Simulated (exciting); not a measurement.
Al

```
Al
1.0
     2.81595    0.00000    0.00000
    -1.37675    2.49662    0.00000
    -0.02274   -1.62070    2.36158
Al
1
Direct
  0.50000 0.50000 0.50000
```

Space group P-1.

Theory: Kohn-Sham DFT of a periodic cell, RGE2, all-electron LAPW+lo, shipped species files (exciting sodium).

The calculation treats all electrons.

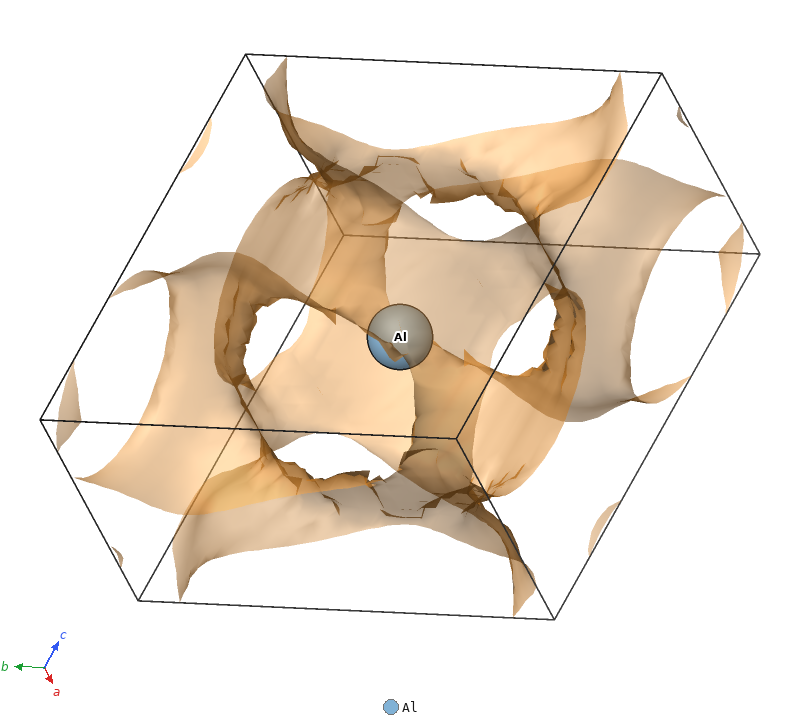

Figure 1. Isosurface of the electron localisation function at 0.55 (orange), seen at an oblique angle. Core shells and regions of very low density are left out.

Q: What do the ELF domains correspond to?

A: The ELF exceeds this value in one network that runs through the whole crystal, counted in one cell of 1 atoms. Regions shared between cells count once. There are no localised bonds or lone pairs at this value. Profiles from the grid: Al–Al (2.82 Å): the ELF peaks at about 0.65 between the atoms. Al–Al (2.86 Å): the ELF peaks at about 0.60 between the atoms.

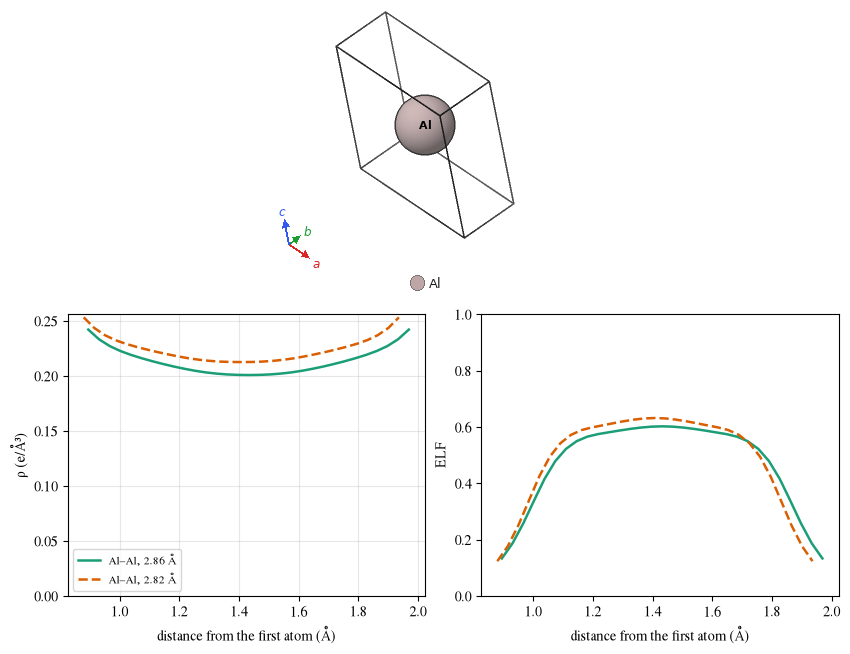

Figure 2. Electron density and electron localisation function along straight lines between neighbouring atoms. The curves leave out the atomic cores. The structure is drawn too.

Q: Compare the contacts.

A: Al–Al (2.86 Å): ρ at the midpoint is about 0.2 e/Å³; the ELF peaks at about 0.60 between the atoms.
Al–Al (2.82 Å): ρ at the midpoint is about 0.21 e/Å³; the ELF peaks at about 0.65 between the atoms.

The exciting run behind this took 2 min of wall time on one thread of Arm Neoverse V1. The host was shared with other jobs.
